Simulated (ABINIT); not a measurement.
**AgBr (Bromargyrite): G0W0 with ABINIT, start to end**

How does a plane-wave GW calculation on AgBr (Bromargyrite) run from the first input to the gap?

Calculated with ABINIT 10.8.3; PBE and many-body steps on it, plane waves.

### 1. The structure

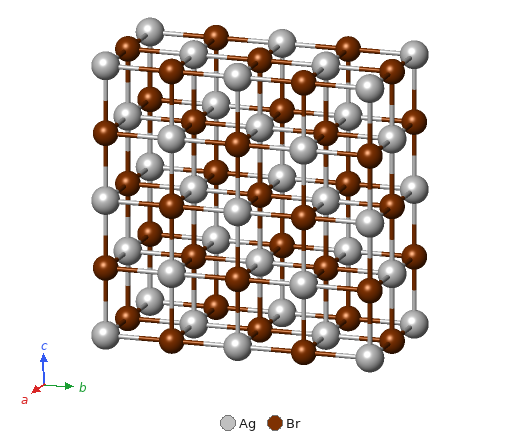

The starting structure, seen slightly off an axis (silver light grey, bromine brown). 1×2×2 cells are drawn. This picture shows the conventional cell, with its axes. Some periodic images of atoms are drawn too.

The cell and positions come from the Crystallography Open Database and are kept as given unless a step says otherwise.

### 2. Ground state

This step: ABINIT 10.8.3; DFT, PBE, plane waves, norm-conserving pseudopotentials.

The ground-state density comes first.

Contents of run.abi:

```
acell 3*1.0 Angstrom
rprim 
  0.000000000000 2.887250000000 2.887250000000
  2.887250000000 0.000000000000 2.887250000000
  2.887250000000 2.887250000000 0.000000000000
ntypat 2
znucl 47 35
natom 2
typat 1 2
xred 
  0.000000000000 0.000000000000 0.000000000000
  0.500000000000 0.500000000000 0.500000000000
pp_dirpath "pseudos"
pseudos "Ag.upf, Br.upf"
ecut 37
ngkpt 6 6 6
nshiftk 1
shiftk 0 0 0
kptopt 1
chksymbreak 0
nband 18
occopt 1
tolvrs 1e-10
nstep 60
prtwf 0
optforces 0
optstress 0
indata_prefix "in"
outdata_prefix "out"
tmpdata_prefix "tmp"
```

Command:

```
OMP_NUM_THREADS=1 mpirun -n 4 abinit run.abi > log
```

Numbers of over 12 decimals in the logs are rounded to 6 here.

Log:

```text
.Version 10.8.3 of ABINIT. v10.8.2 released Aug 2026.

 Symmetries : space group Fm -3 m (#225); Bravais cF (face-center cubic)
================================================================================
 Values of the parameters that define the memory need of the present run
     intxc =       0    ionmov =       0      iscf =       7    lmnmax =       6
     lnmax =       6     mgfft =      45  mpssoang =       3    mqgrid =    3001
     natom =       2  nloc_mem =       1    nspden =       1   nspinor =       1
    nsppol =       1      nsym =      48    n1xccc =    2501    ntypat =       2
    occopt =       1   xclevel =       2
-    mband =          18        mffmem =           1         mkmem =           4
       mpw =        3515          nfft =       91125          nkpt =          16
================================================================================
  Rough estimation (10% accuracy) of disk space for files :
================================================================================

--------------------------------------------------------------------------------
------------- Echo of variables that govern the present computation ------------
--------------------------------------------------------------------------------
 -outvars: echo values of preprocessed input variables --------
            acell      1.8897261259E+00  1.8897261259E+00  1.8897261259E+00 Bohr

      chksymbreak           0
             ecut      3.70000000E+01 Hartree
-          fftalg         312

              ixc     -101130
              kpt      0.00000000E+00  0.00000000E+00  0.00000000E+00
                       1.66666667E-01  0.00000000E+00  0.00000000E+00
                       3.33333333E-01  0.00000000E+00  0.00000000E+00
                       5.00000000E-01  0.00000000E+00  0.00000000E+00
                       1.66666667E-01  1.66666667E-01  0.00000000E+00
                       3.33333333E-01  1.66666667E-01  0.00000000E+00
                       5.00000000E-01  1.66666667E-01  0.00000000E+00
                      -3.33333333E-01  1.66666667E-01  0.00000000E+00
                      -1.66666667E-01  1.66666667E-01  0.00000000E+00
   [... 5 further rows ...]
                      -3.33333333E-01  3.33333333E-01  1.66666667E-01
                      -3.33333333E-01  5.00000000E-01  1.66666667E-01
         kptrlatt        6    0    0      0    6    0      0    0    6
          kptrlen      4.62966435E+01
P           mkmem           4
            natom           2
            nband          18
            ngfft          45      45      45
             nkpt          16
            nstep          60
             nsym          48
           ntypat           2
              occ      2.000000  2.000000  2.000000  2.000000  2.000000  2.000000
                       2.000000  2.000000  2.000000  2.000000  2.000000  2.000000
                       2.000000  0.000000  0.000000  0.000000  0.000000  0.000000
        optforces           0
        optstress           0
            prtwf           0
            rprim      0.0000000000E+00  2.8872500000E+00  2.8872500000E+00
[...]
spgroup         225

           tolvrs      1.00000000E-10

             xred      0.0000000000E+00  0.0000000000E+00  0.0000000000E+00
[...]
znucl       47.00000   35.00000

================================================================================

 chkinp: Checking input parameters for consistency.

================================================================================
== DATASET  1 ==================================================================
-   mpi_nproc: 4, omp_nthreads: 1 (-1 if OMP is not activated)

--- !DatasetInfo
iteration_state: {dtset: 1, }
dimensions: {natom: 2, nkpt: 16, mband: 18, nsppol: 1, nspinor: 1, nspden: 1, mpw: 3515, }
cutoff_energies: {ecut:  37.0, pawecutdg:  -1.0, }
electrons: {nelect:   2.60000000E+01, charge:   0.00000000E+00, occopt:   1.00000000E+00, tsmear:   1.00000000E-02, }

 Real(R)+Recip(G) space primitive vectors, cartesian coordinates (Bohr,Bohr^-1):
 R(1)=  0.0000000  5.4561118  5.4561118  G(1)= -0.0916404  0.0916404  0.0916404
 R(2)=  5.4561118  0.0000000  5.4561118  G(2)=  0.0916404 -0.0916404  0.0916404
 R(3)=  5.4561118  5.4561118  0.0000000  G(3)=  0.0916404  0.0916404 -0.0916404
 Unit cell volume ucvol=  3.2484768E+02 bohr^3
 Angles (23,13,12)=  6.00000000E+01  6.00000000E+01  6.00000000E+01 degrees

 getcut: wavevector=  0.0000  0.0000  0.0000  ngfft=  45  45  45
         ecut(hartree)=     37.000   => boxcut(ratio)=   2.08252

--- Pseudopotential description ------------------------------------------------
- Ag Generated using ONCVPSP code by D. R. Hamann
- 47.00000  19.00000  171031                  znucl, zion, pspdat
12 -101130 2 -1 1538                          pspcod,pspxc,lmax,lloc,mmax
     nproj     2     2     2
  pspatm : epsatm=   27.55768671
         --- l  ekb(1:nproj) -->
[...]
pspatm: atomic psp has been read  and splines computed

- Br Generated using ONCVPSP code by D. R. Hamann
- 35.00000   7.00000  171031                  znucl, zion, pspdat
12 -101130 2 -1 1098                          pspcod,pspxc,lmax,lloc,mmax
     nproj     2     2     2
  pspatm : epsatm=   11.64859065
         --- l  ekb(1:nproj) -->
[...]
2    2.589748    0.385882
 pspatm: atomic psp has been read  and splines computed

   1.01936321E+03                                ecore*ucvol(ha*bohr**3)
--------------------------------------------------------------------------------

_setup2: Arith. and geom. avg. npw (full set) are    3492.727    3492.710

================================================================================

--- !BeginCycle
iteration_state: {dtset: 1, }
solver: {iscf: 7, nstep: 60, nline: 4, wfoptalg: 0, }
tolerances: {tolvrs: 1.00E-10, }

     iter   Etot(hartree)      deltaE(h)  residm     vres2
 ETOT  1  -170.55367081920    -1.706E+02 2.277E-01 8.928E+01
 ETOT  2  -170.77179972360    -2.181E-01 5.234E-02 2.577E+01
 ETOT  3  -170.77456752246    -2.768E-03 9.878E-03 8.805E-01
 ETOT  4  -170.77474853043    -1.810E-04 2.697E-04 1.035E-01
 ETOT  5  -170.77475412196    -5.592E-06 2.135E-04 3.543E-03
 ETOT  6  -170.77475429010    -1.681E-07 1.401E-04 5.676E-04
 ETOT  7  -170.77475433908    -4.897E-08 1.123E-04 8.952E-07
 ETOT  8  -170.77475433915    -7.736E-11 6.452E-05 1.690E-08
 ETOT  9  -170.77475433914     1.137E-11 5.126E-05 9.343E-11

 At SCF step    9       vres2   =  9.34E-11 < tolvrs=  1.00E-10 =>converged.

--- !ResultsGS
iteration_state: {dtset: 1, }
comment   : Summary of ground state results
lattice_vectors:
- [  0.0000000,   5.4561118,   5.4561118, ]
- [  5.4561118,   0.0000000,   5.4561118, ]
- [  5.4561118,   5.4561118,   0.0000000, ]
lattice_lengths: [   7.71611,    7.71611,    7.71611, ]
lattice_angles: [ 60.000,  60.000,  60.000, ] # degrees, (23, 13, 12)
lattice_volume:   3.2484768E+02
convergence: {deltae:  1.137E-11, res2:  9.343E-11, residm:  5.126E-05, diffor:  0.000E+00, }
etotal    :  -1.70774754E+02
entropy   :   0.00000000E+00
fermie    :   1.71325998E-01
cartesian_stress_tensor: null
pressure_GPa: null
xred      :
- [  0.0000E+00,   0.0000E+00,   0.0000E+00, Ag]
- [  5.0000E-01,   5.0000E-01,   5.0000E-01, Br]
cartesian_forces: null
force_length_stats: {min: null, max: null, mean: null, }

 Integrated electronic density in atomic spheres:
 ------------------------------------------------
 Atom  Sphere_radius  Integrated_density
    1        2.00000         16.40320830
    2        2.00000          4.19234767
================================================================================

 ----iterations are completed or convergence reached----

 Mean square residual over all n,k,spin=   17.826E-08; max=  51.263E-06
 reduced coordinates (array xred) for    2 atoms
       0.000000000000      0.000000000000      0.000000000000
       0.500000000000      0.500000000000      0.500000000000
 rms dE/dt=  0.0000E+00; max dE/dt=  0.0000E+00; dE/dt below (all hartree)
    1       0.000000000000      0.000000000000      0.000000000000
    2       0.000000000000      0.000000000000      0.000000000000

 cartesian coordinates (angstrom) at end:
    1      0.000000     0.000000     0.000000
    2      2.887250     2.887250     2.887250
 length scales=  1.889726125908  1.889726125908  1.889726125908 bohr
              =  1.000000000000  1.000000000000  1.000000000000 angstroms
 prteigrs : about to open file out_EIG
 Fermi (or HOMO) energy (hartree) =   0.17133   Average Vxc (hartree)=  -0.36970
 Eigenvalues (hartree) for nkpt=  16  k points:
 kpt#   1, nband= 18, wtk=  0.00463, kpt=  0.0000  0.0000  0.0000 (reduced coord)
  -3.13926   -1.79869   -1.79869   -1.79869   -0.37877    0.07132    0.07132    0.07132
   0.07133    0.07133    0.10269    0.10269    0.10269    0.19618    0.53633    0.53633
   0.53633    0.58355
 prteigrs : prtvol=0 or 1, do not print more k-points.

--- !EnergyTerms
iteration_state     : {dtset: 1, }
comment             : Components of total free energy in Hartree
kinetic             :  5.76890731150924E+01
hartree             :  5.25853306808637E+01
xc                  : -2.83645811271828E+01
Ewald energy        : -9.94143125350049E+01
psp_core            :  3.13797289705744E+00
local_psp           : -1.56571385305273E+02
non_local_psp       :  1.63147935305799E-01
total_energy        : -1.70774754339142E+02
total_energy_eV     : -4.64701780138490E+03
band_energy         : -1.66197525756760E+01

== END DATASET(S) ==============================================================
================================================================================

 -outvars: echo values of variables after computation  --------
           etotal     -1.7077475434E+02
            nband          18
             nkpt          16
          spgroup         225
 [... the other variables as echoed above ...]

 Calculation completed.
```

Wall time 12 s (4 MPI ranks of Arm Neoverse V1, shared host); peak memory 0.32 GiB; 49 s of CPU time.

Numbers from this step:

| Quantity | Value |
| --- | --- |
| total energy | -4647.0178 eV |
| gap | 0.6762 eV |
| k of the valence top | 0.5, 0, 0 |
| k of the conduction bottom | 0, 0, 0 |
| least direct gap | 2.544 eV |

The gap is indirect, with the least direct gap 1.87 eV higher.

### 3. Bands along the symmetry lines

The cheap functional maps the bands first; the places of the edges decide which points the dearer methods must see.

Contents of run.abi:

```
acell 3*1.0 Angstrom
rprim 
  0.000000000000 2.887250000000 2.887250000000
  2.887250000000 0.000000000000 2.887250000000
  2.887250000000 2.887250000000 0.000000000000
ntypat 2
znucl 47 35
natom 2
typat 1 2
xred 
  0.000000000000 0.000000000000 0.000000000000
  0.500000000000 0.500000000000 0.500000000000
pp_dirpath "pseudos"
pseudos "Ag.upf, Br.upf"
ecut 37
iscf -2
irdden 1
kptopt 0
nkpt 50
kpt 
  0.00000000 0.00000000 0.00000000
  0.06250000 0.00000000 0.06250000
  0.12500000 0.00000000 0.12500000
  0.18750000 0.00000000 0.18750000
  0.25000000 0.00000000 0.25000000
  0.31250000 0.00000000 0.31250000
  0.37500000 0.00000000 0.37500000
  0.43750000 0.00000000 0.43750000
  0.50000000 0.00000000 0.50000000
  0.51562500 0.03125000 0.51562500
  0.53125000 0.06250000 0.53125000
  0.54687500 0.09375000 0.54687500
  0.56250000 0.12500000 0.56250000
  0.57812500 0.15625000 0.57812500
  0.59375000 0.18750000 0.59375000
  0.60937500 0.21875000 0.60937500
  0.62500000 0.25000000 0.62500000
  0.37500000 0.37500000 0.75000000
  0.32812500 0.32812500 0.65625000
  0.28125000 0.28125000 0.56250000
  0.23437500 0.23437500 0.46875000
  0.18750000 0.18750000 0.37500000
  0.14062500 0.14062500 0.28125000
  0.09375000 0.09375000 0.18750000
  0.04687500 0.04687500 0.09375000
  0.00000000 0.00000000 0.00000000
  0.06250000 0.06250000 0.06250000
  0.12500000 0.12500000 0.12500000
  0.18750000 0.18750000 0.18750000
  0.25000000 0.25000000 0.25000000
  0.31250000 0.31250000 0.31250000
  0.37500000 0.37500000 0.37500000
  0.43750000 0.43750000 0.43750000
  0.50000000 0.50000000 0.50000000
  0.50000000 0.46875000 0.53125000
  0.50000000 0.43750000 0.56250000
  0.50000000 0.40625000 0.59375000
  0.50000000 0.37500000 0.62500000
  0.50000000 0.34375000 0.65625000
  0.50000000 0.31250000 0.68750000
  0.50000000 0.28125000 0.71875000
  0.50000000 0.25000000 0.75000000
  0.50000000 0.21875000 0.71875000
  0.50000000 0.18750000 0.68750000
  0.50000000 0.15625000 0.65625000
  0.50000000 0.12500000 0.62500000
  0.50000000 0.09375000 0.59375000
  0.50000000 0.06250000 0.56250000
  0.50000000 0.03125000 0.53125000
  0.50000000 0.00000000 0.50000000
istwfk *1
nband 20
nbdbuf 2
tolwfr 1e-08
nstep 40
prtwf 0
prtvol 0
indata_prefix "in"
outdata_prefix "out"
tmpdata_prefix "tmp"
```

Log:

```text
.Version 10.8.3 of ABINIT. v10.8.2 released Aug 2026.

 Symmetries : space group Fm -3 m (#225); Bravais cF (face-center cubic)
[... echo of the input left out ...]
== DATASET  1 ==================================================================
-   mpi_nproc: 4, omp_nthreads: 1 (-1 if OMP is not activated)

--- !DatasetInfo
iteration_state: {dtset: 1, }
dimensions: {natom: 2, nkpt: 50, mband: 20, nsppol: 1, nspinor: 1, nspden: 1, mpw: 3523, }
cutoff_energies: {ecut:  37.0, pawecutdg:  -1.0, }
electrons: {nelect:   2.60000000E+01, charge:   0.00000000E+00, occopt:   1.00000000E+00, tsmear:   1.00000000E-02, }

 Real(R)+Recip(G) space primitive vectors, cartesian coordinates (Bohr,Bohr^-1):
 R(1)=  0.0000000  5.4561118  5.4561118  G(1)= -0.0916404  0.0916404  0.0916404
 R(2)=  5.4561118  0.0000000  5.4561118  G(2)=  0.0916404 -0.0916404  0.0916404
 R(3)=  5.4561118  5.4561118  0.0000000  G(3)=  0.0916404  0.0916404 -0.0916404
 Unit cell volume ucvol=  3.2484768E+02 bohr^3
 Angles (23,13,12)=  6.00000000E+01  6.00000000E+01  6.00000000E+01 degrees

 getcut: wavevector=  0.0000  0.0000  0.0000  ngfft=  45  45  45
         ecut(hartree)=     37.000   => boxcut(ratio)=   2.08252

--- Pseudopotential description ------------------------------------------------
- Ag Generated using ONCVPSP code by D. R. Hamann
- 47.00000  19.00000  171031                  znucl, zion, pspdat
12 -101130 2 -1 1538                          pspcod,pspxc,lmax,lloc,mmax
     nproj     2     2     2
  pspatm : epsatm=   27.55768671
         --- l  ekb(1:nproj) -->
             0    9.557566   -0.414742
             1    3.443234   -0.133519
             2   -1.597169   -0.391124
 pspatm: atomic psp has been read  and splines computed

- Br Generated using ONCVPSP code by D. R. Hamann
- 35.00000   7.00000  171031                  znucl, zion, pspdat
12 -101130 2 -1 1098                          pspcod,pspxc,lmax,lloc,mmax
     nproj     2     2     2
  pspatm : epsatm=   11.64859065
         --- l  ekb(1:nproj) -->
[...]
pspatm: atomic psp has been read  and splines computed

--------------------------------------------------------------------------------

================================================================================
 prteigrs : about to open file out_EIG
 Non-SCF case, kpt    1 (  0.00000  0.00000  0.00000), residuals and eigenvalues=
  2.55E-09  1.16E-09  1.69E-09  6.89E-09  1.71E-09  2.91E-09  9.78E-09  9.93E-09
  5.41E-09  7.74E-09  4.62E-09  8.12E-09  6.66E-09  7.12E-10  4.94E-09  7.58E-09
  2.75E-09  7.04E-09  8.50E-09  2.22E-09
 -3.1393E+00 -1.7987E+00 -1.7987E+00 -1.7987E+00 -3.7877E-01  7.1318E-02
  7.1318E-02  7.1318E-02  7.1331E-02  7.1331E-02  1.0269E-01  1.0269E-01
  1.0269E-01  1.9618E-01  5.3632E-01  5.3632E-01  5.3632E-01  5.8355E-01
  6.0253E-01  6.0253E-01
 Non-SCF case, kpt    2 (  0.06250  0.00000  0.06250), residuals and eigenvalues=
[...]
6.0453E-01  6.1555E-01
 Non-SCF case, kpt    3 (  0.12500  0.00000  0.12500), residuals and eigenvalues=
[...]
7.86E-09  6.35E-09  4.00E-06  4.30E-05
[...]
6.4412E-01  6.4481E-01
[...]
Non-SCF case, kpt   49 (  0.50000  0.03125  0.53125), residuals and eigenvalues=
[...]
7.1649E-01  7.2088E-01
 Non-SCF case, kpt   50 (  0.50000  0.00000  0.50000), residuals and eigenvalues=
[...]
6.1753E-02  7.0441E-02  7.0441E-02  7.6982E-02  8.5740E-02  8.5740E-02
  8.9025E-02  2.3161E-01  4.3198E-01  5.0194E-01  5.7441E-01  5.7441E-01
  7.1947E-01  7.1977E-01

--- !ResultsGS
iteration_state: {dtset: 1, }
comment   : Summary of ground state results
lattice_vectors:
- [  0.0000000,   5.4561118,   5.4561118, ]
- [  5.4561118,   0.0000000,   5.4561118, ]
- [  5.4561118,   5.4561118,   0.0000000, ]
lattice_lengths: [   7.71611,    7.71611,    7.71611, ]
lattice_angles: [ 60.000,  60.000,  60.000, ] # degrees, (23, 13, 12)
lattice_volume:   3.2484768E+02
convergence: {deltae:  0.000E+00, res2:  0.000E+00, residm:  9.983E-09, diffor:  0.000E+00, }
etotal    :  -1.70774754E+02
entropy   :   0.00000000E+00
fermie    :   1.71325998E-01
cartesian_stress_tensor: null
pressure_GPa: null
xred      :
- [  0.0000E+00,   0.0000E+00,   0.0000E+00, Ag]
- [  5.0000E-01,   5.0000E-01,   5.0000E-01, Br]
cartesian_forces: null
force_length_stats: {min: null, max: null, mean: null, }

 Integrated electronic density in atomic spheres:
 ------------------------------------------------
 Atom  Sphere_radius  Integrated_density
[...]
================================================================================

 ----iterations are completed or convergence reached----

 Mean square residual over all n,k,spin=   45.901E-10; max=  99.828E-10
 reduced coordinates (array xred) for    2 atoms
       0.000000000000      0.000000000000      0.000000000000
       0.500000000000      0.500000000000      0.500000000000

 cartesian coordinates (angstrom) at end:
[...]
length scales=  1.889726125908  1.889726125908  1.889726125908 bohr
              =  1.000000000000  1.000000000000  1.000000000000 angstroms
 prteigrs : about to open file out_EIG
 Eigenvalues (hartree) for nkpt=  50  k points:
 kpt#   1, nband= 20, wtk=  1.00000, kpt=  0.0000  0.0000  0.0000 (reduced coord)
[...]
kpt#   2, nband= 20, wtk=  1.00000, kpt=  0.0625  0.0000  0.0625 (reduced coord)
[...]
kpt#   3, nband= 20, wtk=  1.00000, kpt=  0.1250  0.0000  0.1250 (reduced coord)
[...]
kpt#  49, nband= 20, wtk=  1.00000, kpt=  0.5000  0.0313  0.5313 (reduced coord)
[...]
0.56817    0.57582    0.71649    0.72088
 kpt#  50, nband= 20, wtk=  1.00000, kpt=  0.5000  0.0000  0.5000 (reduced coord)
  -3.13926   -1.79875   -1.79872   -1.79872   -0.36207    0.01888    0.06175    0.07044
   0.07044    0.07698    0.08574    0.08574    0.08902    0.23161    0.43198    0.50194
   0.57441    0.57441    0.71947    0.71977

== END DATASET(S) ==============================================================
================================================================================

 -outvars: echo values of variables after computation  --------
            nband          20
             nkpt          50
          spgroup         225
 [... the other variables as echoed above ...]

 Calculation completed.
```

The job ended after 18 s (4 MPI ranks; peak memory 0.31 GiB; 71 s of CPU time).

Numbers from this step:

* gap: 0.6762 eV
* k of the valence top: 0.5, 0.5, 0.5
* k of the conduction bottom: 0, 0, 0
* least direct gap: 2.544 eV

The gap is 0.676 eV, as in the run before at this level.

The electronic bands at the labelled points (eV, zero at the top of the highest filled band):

```tsv
point	band 10	band 11	band 12	band 13	band 14	band 15	band 16	band 17
Γ	-2.72	-1.87	-1.87	-1.87	0.68	9.93	9.93	9.93
X	-2.57	-2.33	-2.33	-2.24	1.64	7.09	9.00	10.97
U	-2.38	-2.16	-1.97	-1.17	2.98	6.84	8.21	9.15
jump to K	-2.38	-2.16	-1.97	-1.17	2.98	6.84	8.21	9.15
Γ	-2.72	-1.87	-1.87	-1.87	0.68	9.93	9.93	9.93
L	-2.43	-2.10	0.00	0.00	3.79	6.49	6.81	6.81
W	-2.32	-2.23	-2.23	-1.48	3.76	7.15	7.68	7.68
X	-2.57	-2.33	-2.33	-2.24	1.64	7.09	9.00	10.97
```

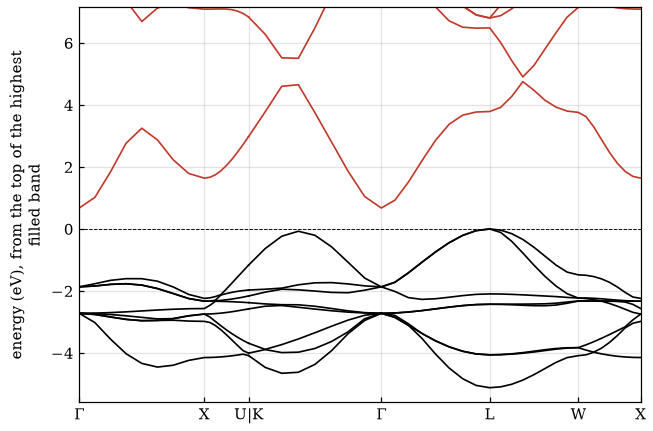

Electronic bands along the path; lines of filled and empty bands in two colours.

(Part 1 of 2 ends here.)

[Paths, hosts, dates, memory and timing lines, banners, echoed tables and standing remarks are left out of the program output.]

[Logs are printed without paths, hosts, clocks, repeated set-up lines and the standing remarks that a program may print on its own settings, such as how far it seeks lower states.]

[Runs of the session that timed out or met a known fault of the program may be left out.]

[Hosts, paths, dates, database ids (printed as entryN), source tags and the programs' standing remarks are cut or masked in the printed files.]

[G0W0 gaps are taken among the corrected bands and points alone; a level outside them can change the order at an edge.]

[Where the unnamed code stands beside ABINIT at settings called matched, ABINIT's density can come from a denser mesh and the files from another edition; pairs whose starting gaps differed by over 0.03 eV were left out, so agreement reads better than it is.]
